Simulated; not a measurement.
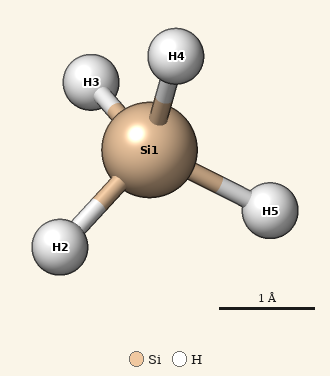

The input geometry (ball-and-stick view, seen at a tilt; atoms are numbered from 1 in the order of the input). Bond lengths as drawn: H–Si 1.48 to 1.49 Å.

# Run report: SiH4, geometry relaxation

SiH4, computed with RKS PBE0-D4/def2-TZVP.

Figures and captions count atoms from 1; the log counts them from 0 in places.

**Output**
```
Functional definition: PBE0
  name "PBE0"
  cite "Adamo & Barone, J. Chem. Phys. 110, 6158 (1999) doi:10.1063/1.478522"
  cite "Perdew, Burke & Ernzerhof, Phys. Rev. Lett. 77, 3865 (1996) doi:10.1103/PhysRevLett.77.3865"
  parent pbe
  parameter a = 0.25
  parameter kappa = 0.804
  parameter beta = 0.06672455060314922
  exchange = (1 - a)*pbe_x(kappa = kappa, mu = beta*pi^2/3) + a*exact_x
  correlation = pbe_c(beta = beta)
444 factors; their error is unknown
mean field evaluation 1: about -7938.7865 eV, gradient 8.5e0 eV
mean field evaluation 2: about -7939.0056 eV, gradient 3.9e0 eV
mean field evaluation 4: about -7939.0502 eV, gradient 8.0e-2 eV
mean field evaluation 8: about -7939.0845 eV, gradient 5.6e-4 eV
mean field -7939.08449260 eV, -291.7559737984 hartree, gradient 1.6e-5 eV, S^2 0.000000; 0 other end points of the search recorded, 0 dependent functions left out
the calculation of the forces begins
reference -7939.08451890 eV, -291.7559747648 hartree; 9, 9 occupied and 52, 52 virtual orbitals, 444 factors
relax step   1: F+E_penalty+E_count = -7939.11907397 eV  Δ(F+E_penalty+E_count) = +0.000e0 eV  max|allowed force component| = 1.263e-1 eV/Å  Δτ_max = 0.0000 Å  (18 SCF iters, accepted)
these checks for a lower state are left out or cut short: starts, cluster_reference, orbital_swaps, neighbouring_geometries, increment
444 factors; their error is unknown
mean field evaluation 16: about -7939.0853 eV, gradient 2.8e-5 eV
mean field -7939.08534606 eV, -291.7560051623 hartree, gradient 2.8e-5 eV, S^2 0.000000; 0 other end points of the search recorded, 0 dependent functions left out
the calculation of the forces begins
reference -7939.08537236 eV, -291.7560061288 hartree; 9, 9 occupied and 52, 52 virtual orbitals, 444 factors
relax step   2: F+E_penalty+E_count = -7939.11992755 eV  Δ(F+E_penalty+E_count) = -8.536e-4 eV  max|allowed force component| = 1.577e-2 eV/Å  Δτ_max = 0.0101 Å  (20 SCF iters, accepted)
these checks for a lower state are left out or cut short: starts, cluster_reference, orbital_swaps, neighbouring_geometries, increment
444 factors; their error is unknown
mean field -7939.08540052 eV, -291.7560071638 hartree, gradient 6.4e-5 eV, S^2 0.000000; 0 other end points of the search recorded, 0 dependent functions left out
the calculation of the forces begins
reference -7939.08542682 eV, -291.7560081303 hartree; 9, 9 occupied and 52, 52 virtual orbitals, 444 factors
relax step   3: F+E_penalty+E_count = -7939.11998194 eV  Δ(F+E_penalty+E_count) = -5.439e-5 eV  max|allowed force component| = 1.957e-4 eV/Å  Δτ_max = 0.0023 Å  (15 SCF iters, accepted)
444 factors; their error is unknown
mean field evaluation 32: about -7939.0854 eV, gradient 2.9e-5 eV
```

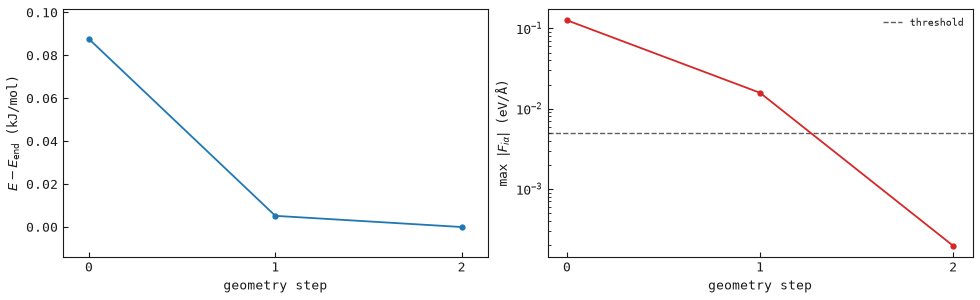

Progress of the relaxation, step by step (the first geometry is step 0 here and step 1 in the log). The largest move after the best rigid fit is that of Si1, 0.009 Å. By element the largest moves are Si 0.009 Å, H 0.007 Å. After 2 geometry steps the energy has fallen by 0.09 kJ/mol. Largest force component: 0.13 eV/Å at the start, 0.0002 eV/Å at the end. (Atoms are counted from 1 in the order of the input.)

```
mean field -7939.08540052 eV, -291.7560071638 hartree, gradient 6.4e-5 eV, S^2 0.000000; 1 other end points of the search recorded, 0 dependent functions left out
the calculation of the forces begins
reference -7939.08542682 eV, -291.7560081303 hartree; 9, 9 occupied and 52, 52 virtual orbitals, 444 factors
Total energy: -7939.12000824 eV, -291.7572789740 hartree
Atom 0 at     3.236123     0.704669    -0.788410 Å, force    -0.000084    -0.000047     0.000067 eV/Å
Atom 1 at     2.553875     1.645430     0.135678 Å, force    -0.000011     0.000172    -0.000044 eV/Å
Atom 2 at     2.239719     0.112358    -1.716200 Å, force     0.000072     0.000108    -0.000118 eV/Å
Atom 3 at     4.265389     1.436658    -1.568964 Å, force    -0.000173    -0.000038     0.000006 eV/Å
Atom 4 at     3.885474    -0.375848    -0.004045 Å, force     0.000196    -0.000195     0.000090 eV/Å
Dipole moment:     0.000007     0.000016    -0.000022 e Å
```

**Trajectory as extended XYZ (Å, eV, eV/Å), 3 frames, from step=1 to step=3**
```
5
Properties=species:S:1:pos:R:3:forces:R:3 step=1 energy=-7939.11907
Si    3.2345    0.6996   -0.7814    0.0186   0.0925  -0.1263
H     2.5544    1.6509    0.1327   -0.0082  -0.0259   0.0299
H     2.2426    0.1165   -1.7206   -0.0081  -0.0224   0.0356
H     4.2587    1.4351   -1.5686    0.0026  -0.0181   0.0272
H     3.8904   -0.3789   -0.0040   -0.0049  -0.0261   0.0337
5
Properties=species:S:1:pos:R:3:forces:R:3 step=2 energy=-7939.11993
Si    3.2365    0.7054   -0.7894   -0.0045   0.0040  -0.0048
H     2.5538    1.6439    0.1364    0.0005   0.0079  -0.0039
H     2.2388    0.1112   -1.7151    0.0074   0.0078  -0.0032
H     4.2676    1.4373   -1.5693   -0.0158  -0.0071   0.0056
H     3.8839   -0.3746   -0.0044    0.0123  -0.0127   0.0062
5
Properties=species:S:1:pos:R:3:forces:R:3 step=3 energy=-7939.11998
Si    3.2361    0.7047   -0.7884   -0.0001   0.0000   0.0001
H     2.5539    1.6454    0.1357    0.0000   0.0002   0.0000
H     2.2397    0.1124   -1.7162    0.0001   0.0001  -0.0001
H     4.2654    1.4367   -1.5690   -0.0002   0.0000   0.0000
H     3.8855   -0.3758   -0.0040    0.0002  -0.0002   0.0001
```

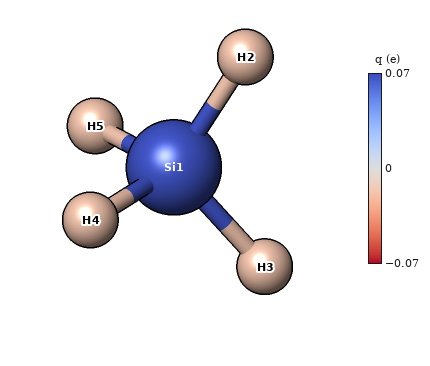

Mulliken charges, as the colour of each atom (ball-and-stick view, seen at a tilt; atoms are numbered from 1 in the order of the input; Mulliken charges depend strongly on the basis). By element: Si +0.07 and H −0.02 e.

The run was set up as follows.

**The input**
```yaml
crystal:
  periodic: [false, false, false]
  atoms:
    - {symbol: Si, position_ang: [3.234530, 0.699585, -0.781384]}
    - {symbol: H, position_ang: [2.554382, 1.650921, 0.132673]}
    - {symbol: H, position_ang: [2.242584, 0.116489, -1.720614]}
    - {symbol: H, position_ang: [4.258715, 1.435124, -1.568565]}
    - {symbol: H, position_ang: [3.890369, -0.378852, -0.004050]}
basis:
  gaussian: {orbitals: def2-TZVP}
hamiltonian: {xc: pbe0, dispersion: d4}
relax: {f_tol: 0.005, max_steps: 200}
```

Run as:
```bash
dft run in.yaml --threads 4 --pin off --events-out ev --progress --plain --max-ram 66560MiB --backend cpu
```

**Results in brief**

```csv
quantity,value
outcome,converged
total energy,−7939.1200 eV
mean-field energy,−7939.0854 eV
dispersion energy,−0.0346 eV
SCF solution under orbital rotations,stable
largest force (length of the vector) at the end,under 0.001 eV/Å
dipole moment,0.00 D
hardware,"4 CPU threads, shared host"
wall time,0.9 s (CPU time 2.5 s)
peak memory,1 GiB
```

Hardware: 4 threads of AMD EPYC 7R13. The machine was shared with other jobs. The program was a development build.
